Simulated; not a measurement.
# Lattice dynamics of Hf (P6_3/mmc, 2 atoms in the cell)

How does Hf (P6_3/mmc, 2 atoms in the cell) vibrate, and is this structure a minimum?

Program: an electronic-structure code. Level of theory: DFT PBEsol, scalar-relativistic, plane waves, PAW. Results are calculated unless marked as measured.

## Step 1: Set-up

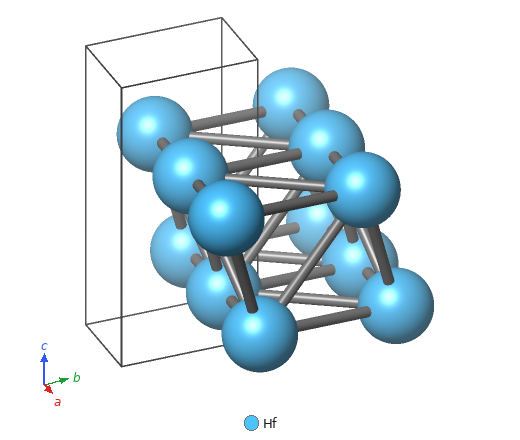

The cell as given, slightly off an axis (hafnium blue). 3×2×1 cells are drawn.

## Step 2: Relaxation

Harmonic phonons are second derivatives at a point where the forces vanish, and they are wanted at zero stress, so atoms and cell are relaxed first.

input.yaml

```yaml
crystal:
  lattice:
    - [3.1967, 0.0, 0.0]
    - [-1.59835, 2.7684234083, 0.0]
    - [0.0, 0.0, 5.0578]
  atoms:
    - { symbol: Hf, position: [0.3333333333, 0.6666666667, 0.25] }
    - { symbol: Hf, position: [0.6666666667, 0.3333333333, 0.75] }
kpoints:
  mp_grid: { grid: [18, 18, 10] }
hamiltonian:
  xc: pbesol
scf:
  occupations: { method: gaussian, width: 0.1 }
output:
  forces: true
  stress: true
  eigenvalues: true
relax:
  adjacent_minimum: "off"
  f_tol: 0.005
  max_steps: 80
  cell: { stress_tol: 0.05 }
```

On the command line:

```console
$ dft run input.yaml --threads 4 --pin off --max-ram 14336MiB --backend cpu --events-out ev --progress --plain --runs-dir out
```

Numbers of over 12 decimals in the logs are rounded to 6 here.

The program printed:

```text
Engine: dft, aarch64-unknown-linux-gnu
Pseudopotentials: kind: paw
Pseudopotential: Hf, paw, valence charge 26, recommended cutoff 420 eV (normal), Hf.paw
Functional definition: PBEsol
  exchange = pbesol_x
  correlation = pbesol_c
Crystal: 2 atoms, lattice volume = 44.761 Å³
Basis set: ecut = 420 eV, 881 PW (Γ), exchange–correlation on 48×48×72 points (8 copies of the dense FFT grid, shifted against one another)
Bands: 32, of which v1, the nominal top of the filled ones, is band 26 counted from 1 (25 counted from 0)
Symmetry: 24 space group operations
Space group: P63/mmc (ITA 194), of the structure as read, at distance tolerance 3.6e-5 Å
k-points: 222 of 3240
Non-local potential: Hf, projectors of the file, l = 0: 3, l = 1: 2, l = 2: 2, l = 3: 3
PAW form: soft (Blöchl's): semilocal exchange-correlation on the pseudo side does not see the compensation charge
PAW frozen core: Hf, regenerated for the run's functional, and the local potential with it (the file was generated under x = pbe(κ = 0.804, μ = 0.219515), c = pbe(β = 0.066725))
PAW one-centre angular grid: Hf, 590 points (default); XC on 64 Gauss nodes
Initial density: superposition of atomic densities (neutral atoms: chi_scale 0, normalization atom), corrected by the library's trained network
Initial wavefunctions: pseudopotential atomic-orbital guess
Functional: x = pbesol(κ = 0.804, μ = 0.123457), c = pbesol(β = 0.046)
SCF iter   1: F=—  HF=-31196.035774 eV  |F-HF|=—  |Δ(HF+E_count)|=         —  Δρ=3.00e-3  dr2=1.86e-3  ethr=1.77e-3  ⟨swp⟩=4.4  Hψ=23363  notcnv=0
preconditioner: auto → Kerker (q_TF=auto, 2.797 Å⁻¹)  [metal: Δε(μ)=0.019 eV  Ē_g=17.513 eV  σ=0.100 eV  W_gap=0.10  n_scr=22 (ndim 8)  ℏωp=38.5 eV  f_vac=0.000  D(μ)=1.42/eV (n_scr^D=8)]
SCF iter   2: F=—  HF=-31196.036174 eV  |F-HF|=—  |Δ(HF+E_count)|=   4.00e-4  Δρ=1.77e-3  dr2=6.38e-4  ethr=3.57e-6  ⟨swp⟩=2.2  Hψ=14106  notcnv=0
SCF iter   3: F=—  HF=-31196.036366 eV  |F-HF|=—  |Δ(HF+E_count)|=   1.92e-4  Δρ=6.06e-4  dr2=1.30e-4  ethr=1.23e-6  ⟨swp⟩=2.1  Hψ=10870  notcnv=0
SCF iter   4: F=—  HF=-31196.036318 eV  |F-HF|=—  |Δ(HF+E_count)|=   4.84e-5  Δρ=1.64e-4  dr2=9.10e-6  ethr=2.50e-7  ⟨swp⟩=2.0  Hψ=12452  notcnv=0
SCF iter   5: F=—  HF=-31196.036328 eV  |F-HF|=—  |Δ(HF+E_count)|=   1.01e-5  Δρ=2.98e-5  dr2=3.01e-7  ethr=1.75e-8  ⟨swp⟩=2.0  Hψ=12617  notcnv=0
SCF iter   6: F=-31196.036327 eV  HF=-31196.036328 eV  |F-HF|=5.83e-8  |Δ(HF+E_count)|=   9.13e-8  Δρ=1.54e-5  dr2=8.20e-8  ethr=1.92e-10  ⟨swp⟩=7.8  Hψ=34633  notcnv=0
SCF 1 converged in 6 iterations: F = -31196.036327 eV  dr2 = 8.20e-8
  greatest PAW one-centre occupation: 0.998 electrons in one spin orbital (limit 2), on the Hf atom at site 1 (counted from 0), in its partial waves of l = 0
relax step   1: F+E_penalty+E_count = -31196.03632745 eV  Δ(F+E_penalty+E_count) = +0.000e0 eV  max|allowed force component| = 2.868e-16 eV/Å  Δτ_max = 0.0000 Å  P = -3.771 GPa  Ω = 44.761 Å³  (6 SCF iters, dr2 threshold 1.00e-7 eV, accepted)
Crystal: 2 atoms, lattice volume = 41.083 Å³
Basis set: ecut = 420 eV, 809 PW (Γ), exchange–correlation on 48×48×72 points (8 copies of the dense FFT grid, shifted against one another)
Initial density: handed on by an earlier stage of this run
Initial wavefunctions: those handed on with the density
iter 1 solved again at ethr=1.72e-6 eV; its pass at ethr=3.10e-3 eV (dr2=8.95e-4 eV) is discarded
SCF iter   1: F=—  HF=-31196.016091 eV  |F-HF|=—  |Δ(HF+E_count)|=         —  Δρ=2.40e-3  dr2=1.06e-3  ethr=1.72e-6  ⟨swp⟩=2.1  Hψ=38199  notcnv=0
preconditioner: auto → Kerker (q_TF=auto, 2.838 Å⁻¹)  [metal: Δε(μ)=0.014 eV  Ē_g=17.562 eV  σ=0.100 eV  W_gap=0.08  n_scr=22 (ndim 8)  ℏωp=40.1 eV  f_vac=0.000  D(μ)=1.39/eV (n_scr^D=8)]
SCF iter   2: F=—  HF=-31196.015796 eV  |F-HF|=—  |Δ(HF+E_count)|=   2.95e-4  Δρ=1.07e-3  dr2=2.64e-4  ethr=1.72e-6  ⟨swp⟩=2.0  Hψ=12872  notcnv=0
SCF iter   3: F=—  HF=-31196.015823 eV  |F-HF|=—  |Δ(HF+E_count)|=   2.65e-5  Δρ=6.27e-4  dr2=1.05e-4  ethr=5.08e-7  ⟨swp⟩=2.0  Hψ=11988  notcnv=0
SCF iter   4: F=—  HF=-31196.015856 eV  |F-HF|=—  |Δ(HF+E_count)|=   3.34e-5  Δρ=2.40e-4  dr2=2.07e-5  ethr=2.03e-7  ⟨swp⟩=2.0  Hψ=12871  notcnv=0
SCF iter   5: F=—  HF=-31196.015846 eV  |F-HF|=—  |Δ(HF+E_count)|=   1.01e-5  Δρ=3.96e-5  dr2=8.10e-7  ethr=3.98e-8  ⟨swp⟩=2.0  Hψ=12866  notcnv=0
SCF iter   6: F=-31196.015846 eV  HF=-31196.015846 eV  |F-HF|=6.12e-8  |Δ(HF+E_count)|=   1.03e-7  Δρ=9.88e-6  dr2=6.22e-8  ethr=3.85e-10  ⟨swp⟩=6.0  Hψ=33523  notcnv=0
SCF 2 converged in 6 iterations: F = -31196.015846 eV  dr2 = 6.22e-8
relax step   2: F+E_penalty+E_count = -31196.01584604 eV  Δ(F+E_penalty+E_count) = +2.048e-2 eV  max|allowed force component| = 7.957e-16 eV/Å  Δτ_max = 0.0000 Å  P = +6.282 GPa  Ω = 41.083 Å³  energy of the carried Pulay correction = +1.046e-3 eV  (6 SCF iters, dr2 threshold 2.00e-7 eV, rejected (line search))
Crystal: 2 atoms, lattice volume = 43.306 Å³
Basis set: ecut = 420 eV, 845 PW (Γ), exchange–correlation on 48×48×72 points (8 copies of the dense FFT grid, shifted against one another)
iter 1 solved again at ethr=6.72e-7 eV; its pass at ethr=3.10e-3 eV (dr2=3.49e-4 eV) is discarded
SCF iter   1: F=—  HF=-31196.055465 eV  |F-HF|=—  |Δ(HF+E_count)|=         —  Δρ=1.49e-3  dr2=4.40e-4  ethr=6.72e-7  ⟨swp⟩=2.2  Hψ=38046  notcnv=0
preconditioner: auto → Kerker (q_TF=auto, 2.813 Å⁻¹)  [metal: Δε(μ)=0.034 eV  Ē_g=17.597 eV  σ=0.100 eV  W_gap=0.19  n_scr=22 (ndim 8)  ℏωp=39.1 eV  f_vac=0.000  D(μ)=1.38/eV (n_scr^D=8)]
SCF iter   2: F=—  HF=-31196.055341 eV  |F-HF|=—  |Δ(HF+E_count)|=   1.24e-4  Δρ=6.48e-4  dr2=9.69e-5  ethr=6.72e-7  ⟨swp⟩=2.0  Hψ=12871  notcnv=0
SCF iter   3: F=—  HF=-31196.055360 eV  |F-HF|=—  |Δ(HF+E_count)|=   1.88e-5  Δρ=3.79e-4  dr2=3.84e-5  ethr=1.86e-7  ⟨swp⟩=2.0  Hψ=11988  notcnv=0
SCF iter   4: F=—  HF=-31196.055376 eV  |F-HF|=—  |Δ(HF+E_count)|=   1.61e-5  Δρ=1.45e-4  dr2=8.09e-6  ethr=7.38e-8  ⟨swp⟩=2.0  Hψ=12868  notcnv=0
SCF iter   5: F=—  HF=-31196.055369 eV  |F-HF|=—  |Δ(HF+E_count)|=   6.81e-6  Δρ=2.48e-5  dr2=3.46e-7  ethr=1.56e-8  ⟨swp⟩=2.0  Hψ=12865  notcnv=0
SCF iter   6: F=—  HF=-31196.055371 eV  |F-HF|=—  |Δ(HF+E_count)|=   2.31e-6  Δρ=5.82e-6  dr2=2.35e-8  ethr=6.66e-10  ⟨swp⟩=2.0  Hψ=12877  notcnv=0
SCF iter   7: F=—  HF=-31196.055371 eV  |F-HF|=—  |Δ(HF+E_count)|=   1.26e-8  Δρ=1.38e-6  dr2=7.71e-10  ethr=4.52e-11  ⟨swp⟩=2.0  Hψ=11105  notcnv=0
SCF iter   8: F=-31196.055371 eV  HF=-31196.055371 eV  |F-HF|=7.28e-12  |Δ(HF+E_count)|=  6.55e-11  Δρ=2.26e-7  dr2=1.52e-11  ethr=1.00e-12  ⟨swp⟩=6.0  Hψ=39085  notcnv=0
SCF 3 converged in 8 iterations: F = -31196.055371 eV  dr2 = 1.52e-11
relax step   3: F+E_penalty+E_count = -31196.05537134 eV  Δ(F+E_penalty+E_count) = -1.904e-2 eV  max|allowed force component| = 1.573e-16 eV/Å  Δτ_max = 0.0000 Å  P = -0.247 GPa  Ω = 43.306 Å³  energy of the carried Pulay correction = +4.033e-4 eV  (8 SCF iters, accepted)
[...]
relax step   4: F+E_penalty+E_count = -31196.05547207 eV  Δ(F+E_penalty+E_count) = -1.007e-4 eV  max|allowed force component| = 6.291e-16 eV/Å  Δτ_max = 0.0000 Å  P = +0.011 GPa  Ω = 43.207 Å³  energy of the carried Pulay correction = +4.311e-4 eV  (3 SCF iters, dr2 threshold 1.57e-7 eV, accepted)
Initial wavefunctions: pseudopotential atomic-orbital guess (no wavefunctions were taken with the density)
iter 1 solved again at ethr=4.47e-9 eV; its pass at ethr=3.10e-3 eV (dr2=2.32e-6 eV) is discarded
SCF iter   1: F=—  HF=-31196.055039 eV  |F-HF|=—  |Δ(HF+E_count)|=         —  Δρ=4.99e-5  dr2=2.05e-7  ethr=4.47e-9  ⟨swp⟩=3.9  Hψ=47853  notcnv=0
preconditioner: auto → Kerker (q_TF=auto, 2.814 Å⁻¹)  [metal: Δε(μ)=0.032 eV  Ē_g=17.565 eV  σ=0.100 eV  W_gap=0.18  n_scr=22 (ndim 8)  ℏωp=39.1 eV  f_vac=0.000  D(μ)=1.37/eV (n_scr^D=8)]
SCF iter   2: F=—  HF=-31196.055042 eV  |F-HF|=—  |Δ(HF+E_count)|=   2.99e-6  Δρ=3.42e-5  dr2=1.88e-7  ethr=3.95e-10  ⟨swp⟩=3.1  Hψ=15247  notcnv=0
SCF iter   3: F=—  HF=-31196.055042 eV  |F-HF|=—  |Δ(HF+E_count)|=   3.74e-8  Δρ=2.12e-5  dr2=6.09e-8  ethr=3.61e-10  ⟨swp⟩=2.1  Hψ=11741  notcnv=0
SCF iter   4: F=—  HF=-31196.055042 eV  |F-HF|=—  |Δ(HF+E_count)|=   1.62e-8  Δρ=1.89e-6  dr2=1.84e-9  ethr=1.17e-10  ⟨swp⟩=2.0  Hψ=12804  notcnv=0
SCF iter   5: F=—  HF=-31196.055042 eV  |F-HF|=—  |Δ(HF+E_count)|=  9.46e-11  Δρ=7.96e-7  dr2=1.97e-10  ethr=3.53e-12  ⟨swp⟩=2.0  Hψ=12862  notcnv=0
SCF iter   6: F=—  HF=-31196.055042 eV  |F-HF|=—  |Δ(HF+E_count)|=  4.37e-11  Δρ=1.94e-7  dr2=1.90e-11  ethr=1.00e-12  ⟨swp⟩=5.2  Hψ=40531  notcnv=0
SCF iter   7: F=-31196.055042 eV  HF=-31196.055042 eV  |F-HF|=3.64e-12  |Δ(HF+E_count)|=  1.09e-11  Δρ=6.38e-8  dr2=1.52e-12  ethr=1.00e-12  ⟨swp⟩=5.8  Hψ=34181  notcnv=0
SCF 5 converged in 7 iterations: F = -31196.055042 eV  dr2 = 1.52e-12
relax step   5: F+E_penalty+E_count = -31196.05504155 eV  Δ(F+E_penalty+E_count) = +4.305e-4 eV  max|allowed force component| = 6.569e-16 eV/Å  Δτ_max = 0.0000 Å  P = +0.010 GPa  Ω = 43.207 Å³  stress off target by 1.47e-2 GPa  SCF on the basis re-selected at this cell (its energy is not comparable with the rows above)  (7 SCF iters)
basis re-selected at this cell: Δ(F+E_penalty+E_count) = +4.305e-4 eV, ΔP = -0.002 GPa vs the last step (what re-selecting the basis moved, of the pressure what is left beyond the Pulay correction that the steps carried, after the strain that the cell walked since its last selection, with what the two solves' SCF thresholds leave and, on support functions, any second-order correction that the steps lacked; it is no m [...]
SCF converged after 7 iterations
Free energy (F): -31196.055042 eV
Harris-Foulkes:  -31196.055042 eV  (|F-HF|=3.64e-12)
Internal energy: -31196.048175 eV  (E = F + TS)
E sigma→0 (E₀):  -31196.051608 eV
Entropy (-TS):   -0.006867 eV (-3.433 meV/atom)
Fermi energy:    20.530236 eV
--- Per-component energies (eV) ---
  E_band       = 109.028111
  E_kinetic    = 851.359785
  E_local      = -9967.900079  (includes V_loc(G=0)·N_el)
  E_nonlocal   = -2477.137305
  E_hartree    = 4699.687658
  E_xc         = -596.344772
  E_vxc        = -533.009652  (∫ρ·V_xc dr)
  E_paw        = -13615.301251  (= ΣΔE_a)
  E_vpaw       = 2836.340013  (= ΣTr[D̂ρ^β])
  E_aug_tail   = -0.000003  (compensation charges beyond the density's cutoff)
  E_ewald      = -10092.914392
  E_core_change = 2.502183  (= ΣΔE_core)
  E_smearing   = -0.006867  (= −TS)
  E_closure    = -0.000000  (closes the sum)
  Σ components = -31196.055042   (vs F -31196.055042, Δ=0.00e0)
--- Forces (eV/Å), atoms counted from 1 ---
  atom   1  Hf     0.00000000     0.00000000     0.00000000
  atom   2  Hf     0.00000000    -0.00000000    -0.00000000
  max |Σ_I F_I| component: 5.55e-17 eV/Å
--- Stress (GPa, compression-positive) ---
        0.007078       0.000000      -0.000000
        0.000000       0.007078       0.000000
       -0.000000       0.000000       0.014715
  P = ⅓ Tr σ = 0.0096 GPa (0.096 kbar)
--- Band table (eV; the first three rows and the last of 222) ---
  k-point 0: bands = [... 22 lower, 13.0167, 16.6856, 21.3057, 21.6796, 21.6796, 21.9684, 22.5384, 22.5384, ... 2 higher]
  k-point 1: bands = [... 22 lower, 13.1131, 16.6450, 21.1559, 21.6204, 21.6204, 21.8844, 22.4565, 22.4565, ... 2 higher]
  k-point 2: bands = [... 22 lower, 13.3954, 16.4959, 20.8272, 21.5121, 21.5121, 21.6504, 22.2485, 22.2485, ... 2 higher]
  k-point 221: bands = [... 22 lower, 18.6784, 18.6784, 19.0070, 19.0070, 20.3666, 20.3666, 23.0819, 23.0819, ... 2 higher]
--- Relaxed structure (4 steps of the walk, 3 accepted, 1 SCFs on fresh bases) ---
  F+E_penalty+E_count = -31196.05504155 eV   max|allowed force component| = 6.569e-16 eV/Å   (the final SCF, on the basis selected at the relaxed cell)
  cell:  # Å, volume = 43.2070 Å³
    - [3.158767, 0.0, 0.0]
    - [-1.579384, 2.735573, -1.1911557106612929e-18]
    - [0.0, -2.1761943405566225e-18, 5.000209]
  atoms:
    - { symbol: Hf, position: [0.333333, 0.666667, 0.25] }
    - { symbol: Hf, position: [0.666667, 0.333333, 0.75] }
```

Run time: 20 s. Hardware: 4 threads of Arm Neoverse V1, shared host; peak memory 0.55 GiB; 78 s of CPU time.

Relaxation path:

```tsv
step	energy less that of the first step (eV)	largest force component (eV/Å)	pressure (GPa)	volume (Å³)
1	0.0000	0.0000	-3.77	44.76
2	0.0205	0.0000	6.28	41.08
3	-0.0190	0.0000	-0.25	43.31
4	-0.0191	0.0000	0.01	43.21
5*	-0.0187	0.0000	0.01	43.21
```

Relaxation steps marked * repeat the geometry before them on a plane-wave basis chosen anew for their cell, so energy and pressure can jump there. Relaxation step 2 was tried and not accepted.

Forces are held to the 24 operations that the run works with; a distortion that breaks them can't arise in this run.

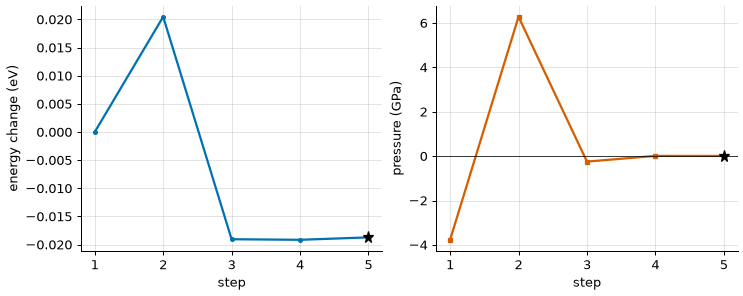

Energy and pressure along the relaxation. Stars mark steps on a basis chosen anew.

```tsv
conventional cell, symmetrised	before	after	change
a (Å)	3.197	3.159	-1.2 %
b (Å)	3.197	3.159	-1.2 %
c (Å)	5.058	5.000	-1.1 %
volume (Å³/atom)	22.38	21.60	-3.5 %
```

The relaxed structure:

```xyz
2
Lattice="3.1588 0.0000 0.0000 -1.5794 2.7356 0.0000 0.0000 0.0000 5.0002" Properties=species:S:1:pos:R:3 pbc="T T T"
Hf    0.0000    1.8237    1.2501
Hf    1.5794    0.9119    3.7502
```

Numbers from this step:

* pressure: 0.009623 GPa
* volume per atom: 21.60 Å³
* gap on the k-mesh: 0 eV

In this step the volume went from 22.38 to 21.60 Å³/atom.

[end of part 1 of 2]

[Logs are printed without paths, hosts, clocks, repeated set-up lines and the standing remarks that a program may print on its own settings, such as how far it seeks lower states.]

[Hosts, paths, dates, database ids (printed as entryN), source tags and the programs' standing remarks are cut or masked in the printed files.]
